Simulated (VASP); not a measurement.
# Bands of ZnO along high-symmetry lines

Zincite (ZnO) in the hexagonal space group P6₃mc; a = 3.234 Å and c = 5.207 Å. These bands were computed with r²SCAN in VASP (8 × 8 × 5 k-points). Zero is the top of the valence band.

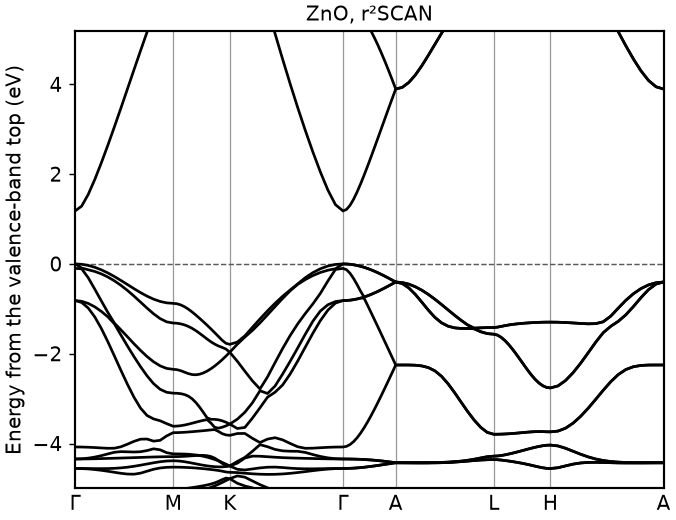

Both band edges lie at Γ on this path. The smallest gap on the path, 1.18 eV, is a vertical one to within 0.01 eV.

| point | highest filled (eV) | lowest empty (eV) | difference (eV) |
| --- | --- | --- | --- |
| Γ | 0.00 | 1.18 | 1.18 |
| M | −0.88 | 6.40 | 7.28 |
| K | −1.79 | 8.05 | 9.84 |
| A | −0.40 | 3.89 | 4.30 |
| L | −1.42 | 6.19 | 7.61 |
| H | −1.30 | 8.44 | 9.74 |

Some of these levels lie outside the frame of the plot.

Measured cost: 3 min on 4 MPI ranks of AMD EPYC 7R43 (Zen 3), shared host (VASP, SCF and bands, r2SCAN+rVV10, ZnO, 4 atoms, k-mesh 8×8×5, cutoff 520 eV).
